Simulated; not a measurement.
# As₂H₃ (doublet): correlated methods under varied settings at distance As1–As2 = 1.913 Å

Aim: run As₂H₃ (doublet) at one geometry under a spread of methods and options, and see what each costs and gives.

Computed with an electronic-structure code, Gaussian basis. Level: the settings change from run to run.

34 further runs of the same task are left out: 5 for a known fault of the program, 22 that didn't finish, 7 set aside as unsound or not needed.

**1. What is computed**

The geometry derives from a PBE0/def2-TZVP stationary point (not a proven minimum). One bond is set to the value named and the two fragments are kept rigid. No spin-orbit coupling is included. The filled d shell of As may be among the frozen orbitals whatever the setting's name suggests; the logs give the count.

5 atoms, charge 0, spin multiplicity 2.

Atoms are counted from 1 here; the program's logs count them from 0.

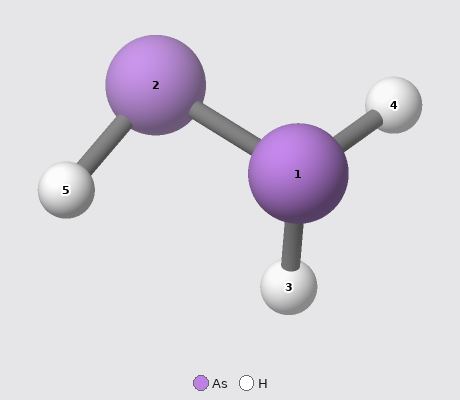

The structure; arsenic purple, hydrogen white; atoms are numbered from 1 in the order of the file.

**2. CCSDT(Q) on UHF/STO-3G**

in.yaml reads:

```yaml
crystal:
  periodic: [false, false, false]
  atoms:
    - {symbol: As, position_ang: [0.038104, 0.021288, 0.947857]}
    - {symbol: As, position_ang: [-0.013654, -0.032889, -0.963675]}
    - {symbol: H, position_ang: [-1.302369, 0.728981, 1.101462]}
    - {symbol: H, position_ang: [-0.585780, -1.358509, 1.100889]}
    - {symbol: H, position_ang: [0.070807, 1.491864, -1.026578]}
basis:
  gaussian: {orbitals: STO-3G}
magnetization: {spin_polarized: true, initial_magnetization: 1}
correlation: {method: ccsdt_q, electrons: outside_noble_gas}
output: {forces: true}
```

On the command line:

```sh
> dft run in.yaml --threads 1 --pin off --events-out ev --progress --plain --max-ram 2393MiB
```

Standard output, shortened:

```text
Functional definition: HF
  name "HF"
  cite "Fock, Z. Phys. 61, 126 (1930) doi:10.1007/BF01340294"
  parent pbe
[...]
527 factors; integrals over basis functions are off by at most 7.8e-8 eV
[...]
mean field -120279.58648859 eV, -4420.1932750238 hartree, gradient 4.4e-6 eV, S^2 0.760577; 1 other end points of the search recorded, 0 dependent functions left out
determinant -120279.58648859 eV, -4420.1932750238 hartree, with singles and doubles -120281.67997730 eV, -4420.2702093150 hartree
determinant -120276.51209904 eV, -4420.0802932916 hartree, with singles and doubles -120278.63213992 eV, -4420.1582033569 hartree
28 core orbitals not correlated: weight in the atoms' cores, before any rotation towards them, 0.976 or more for the frozen orbitals, at most 0.018 for the correlated occupied ones
reference -120279.58648859 eV, -4420.1932750238 hartree; 7, 6 occupied and 4, 5 virtual orbitals, 527 factors
second order -1.40877438 eV of doubles, -0.00000000 eV of singles
cycle   1  -1.83757110 eV  change   -4.3e-1 eV  update   6.1e-2
[...]
cycle  14  -2.11629115 eV  change    7.1e-7 eV  update   3.8e-7
perturbative correction -0.00056308 eV, -0.0000206928 hartree
[...]
Total energy: -120281.70334282 eV, -4420.2710679819 hartree
Atom 0 at     0.038104     0.021288     0.947857 Å, force    -1.079358    -0.669445    15.622264 eV/Å
Atom 1 at    -0.013654    -0.032889    -0.963675 Å, force     0.310359     0.854178   -16.341856 eV/Å
Atom 2 at    -1.302369     0.728981     1.101462 Å, force     0.402277    -0.073789     0.655219 eV/Å
Atom 3 at    -0.585780    -1.358509     1.100889 Å, force     0.383244     0.512187     0.624172 eV/Å
Atom 4 at     0.070807     1.491864    -1.026578 Å, force    -0.016522    -0.623131    -0.559798 eV/Å
Dipole moment:    -0.157735     0.083150     0.129222 e Å
```

Wall time 10 s (1 thread of Arm Neoverse V1, shared host).

From the report: ⟨S²⟩ of the determinant 0.761 (pure doublet: 0.75); correlation -2.1169 eV; T1 0.010; largest double amplitude 0.05.

**3. NEVPT2(5,7)/6-31G**

Edit in.yaml of step 2 so:

```diff
@@ -9,5 +9,5 @@
 basis:
-  gaussian: {orbitals: STO-3G}
-magnetization: {spin_polarized: true, initial_magnetization: 1}
-correlation: {method: ccsdt_q, electrons: outside_noble_gas}
+  gaussian: {orbitals: 6-31G}
+magnetization: {spin_polarized: false, initial_magnetization: 1}
+correlation: {method: sc_nevpt2, electrons: outside_noble_gas, active_space: {window: {electrons: 5, orbitals: 7}}}
 output: {forces: true}
```

The command is unchanged.

Standard output, shortened:

```text
Functional definition: HF
  name "HF"
  cite "Fock, Z. Phys. 61, 126 (1930) doi:10.1007/BF01340294"
  parent pbe
[...]
600 factors; integrals over basis functions are off by at most 3.6e-4 eV
[...]
mean field -121615.05254947 eV, -4469.2707475499 hartree, gradient 7.2e-6 eV, S^2 0.750000; 0 other end points of the search recorded, 0 dependent functions left out
reference -121615.05254947 eV, -4469.2707475499 hartree; 35, 34 occupied and 29, 30 virtual orbitals, 600 factors
state -121616.13884016 eV, -4469.3106679962 hartree
state -121616.13884016 eV, -4469.3106679962 hartree; corrected -121618.10813491 eV, -4469.3830382433 hartree
state -121616.12557236 eV, -4469.3101804136 hartree
state -121616.12557236 eV, -4469.3101804136 hartree; corrected -121618.08636552 eV, -4469.3822382333 hartree
state -121616.13884016 eV, -4469.3106679962 hartree; corrected -121618.10813491 eV, -4469.3830382433 hartree
[...]
Total energy: -121618.10813491 eV, -4469.3830382433 hartree
Atom 0 at     0.038104     0.021288     0.947857 Å, force    -0.137513    -0.448983    16.377297 eV/Å
Atom 1 at    -0.013654    -0.032889    -0.963675 Å, force     0.349425    -0.398356   -17.401517 eV/Å
Atom 2 at    -1.302369     0.728981     1.101462 Å, force    -0.452832     0.542362     0.925466 eV/Å
Atom 3 at    -0.585780    -1.358509     1.100889 Å, force     0.194965    -0.236968     0.703224 eV/Å
Atom 4 at     0.070807     1.491864    -1.026578 Å, force     0.045955     0.541945    -0.604470 eV/Å
Dipole moment:    -0.178789     0.074095     0.174465 e Å
```

It took 17 s on 1 thread of Arm Neoverse V1, shared host.

From the report: 735 determinants; active occupations 1.97, 1.96, 1.00, 0.03, 0.03, 0.00, 0.00.

**4. CCSD on UHF/cc-pVDZ**

Edit in.yaml of step 3 so:

```diff
@@ -9,5 +9,6 @@
 basis:
-  gaussian: {orbitals: 6-31G}
-magnetization: {spin_polarized: false, initial_magnetization: 1}
-correlation: {method: sc_nevpt2, electrons: outside_noble_gas, active_space: {window: {electrons: 5, orbitals: 7}}}
+  gaussian: {orbitals: cc-pVDZ}
+magnetization: {spin_polarized: true, initial_magnetization: 1}
+correlation: {method: ccsd, electrons: outside_noble_gas, diis_vectors: 12}
+scf: {lower_state_search: off}
 output: {forces: true}
```

The command is unchanged.

Standard output, shortened:

```text
Functional definition: HF
  name "HF"
  cite "Fock, Z. Phys. 61, 126 (1930) doi:10.1007/BF01340294"
  parent pbe
[...]
787 factors; integrals over basis functions are off by at most 1.1e-3 eV
[...]
mean field -121633.77880854 eV, -4469.9589248773 hartree, gradient 4.0e-6 eV, S^2 0.769275; 0 other end points of the search recorded, 0 dependent functions left out
28 core orbitals not correlated: weight in the atoms' cores, before any rotation towards them, 0.999 or more for the frozen orbitals, at most 0.001 for the correlated occupied ones
reference -121633.77880854 eV, -4469.9589248773 hartree; 7, 6 occupied and 34, 35 virtual orbitals, 787 factors
second order -5.63427491 eV of doubles, -0.00000000 eV of singles
cycle   1  -6.33816866 eV  change   -7.0e-1 eV  update   7.1e-2
[...]
cycle  14  -6.63038357 eV  change   -2.0e-7 eV  update   7.4e-7
[...]
Total energy: -121640.40919211 eV, -4470.2025869793 hartree
Atom 0 at     0.038104     0.021288     0.947857 Å, force    -0.146650     0.017569    15.616604 eV/Å
Atom 1 at    -0.013654    -0.032889    -0.963675 Å, force     0.106416    -0.173616   -16.388148 eV/Å
Atom 2 at    -1.302369     0.728981     1.101462 Å, force    -0.140415     0.224442     0.639193 eV/Å
Atom 3 at    -0.585780    -1.358509     1.100889 Å, force     0.118190    -0.179330     0.496417 eV/Å
Atom 4 at     0.070807     1.491864    -1.026578 Å, force     0.062459     0.110935    -0.364066 eV/Å
Dipole moment:    -0.092189     0.044542     0.131695 e Å
Checks for a lower state left out: starts, cluster_reference, orbital_swaps, neighbouring_geometries, increment
```

Wall time 8.5 s (1 thread of Arm Neoverse V1, shared host).

From the report: ⟨S²⟩ of the determinant 0.769 (pure doublet: 0.75); correlation -6.6304 eV; T1 0.016; largest double amplitude 0.03.

**5. All runs side by side**

Where basis and cores are those of an earlier UCCSDT(Q)/cc-pVDZ run (-121640.6376 eV), and the state is the same kind, the miss against it is given.

| level | correlated | functions | energy (eV) | from UCCSDT(Q) (meV) | time |
| --- | --- | --- | --- | --- | --- |
| CCSDT(Q) on UHF/STO-3G | outside noble gas | 39 | -120281.7033 |  | 10 s |
| NEVPT2(5,7)/6-31G | outside noble gas | 64 | -121618.1081 |  | 17 s |
| CCSD on UHF/cc-pVDZ | outside noble gas | 69 | -121640.4092 | 228.4 | 8.5 s |

**6. Outcome**

```
quantity                       value
    runs                           3
quickest  CCSD on UHF/cc-pVDZ, 8.5 s
 slowest     NEVPT2(5,7)/6-31G, 17 s
```

**Reading.** Total energies in different bases, with other cores or another treatment of relativity can't be set against each other. The times lie within a factor of two.
